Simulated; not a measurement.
# Si: vibrational heat capacity

Si (space group Fd3̄m, No. 227), with a = 5.400 Å. The phonons behind the curve were computed with LDA from force constants that density-functional perturbation theory gave on 4 × 4 × 4 wavevectors (a plane-wave cutoff of 420 eV and 8 × 8 × 8 k-points).

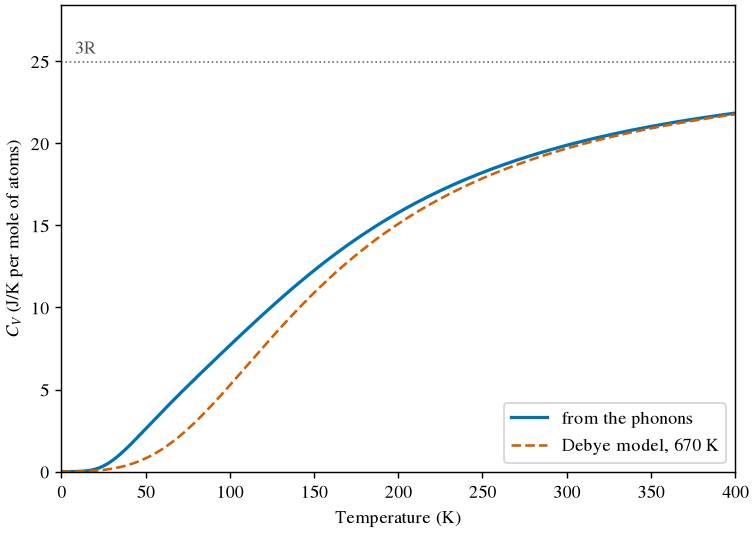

At 300 K the heat capacity is 19.9 J/K per mole of atoms, 80 % of the classical 3R = 24.9. Half of 3R is reached at 153 K. The highest phonon frequency is 514 cm⁻¹, which corresponds to 739 K: far below that temperature the stiffest modes are hardly excited. The dashed line is a Debye model with 670 K, taken from the second moment of the spectrum. It departs most near 80 K, where it is 2.7 J/K lower than the sum over the computed modes. All of this is harmonic, at constant volume.

The crystal structure behind this run, an ordinary form of Si, was measured under non-ambient conditions.

Measured cost: 36 s on 2 threads of Intel Xeon Platinum 8375C at 2.90GHz (Ice Lake), shared host (DFPT phonons, LDA, Si, 2 atoms, k-mesh 8×8×8, cutoff 420 eV, q-mesh 4×4×4).
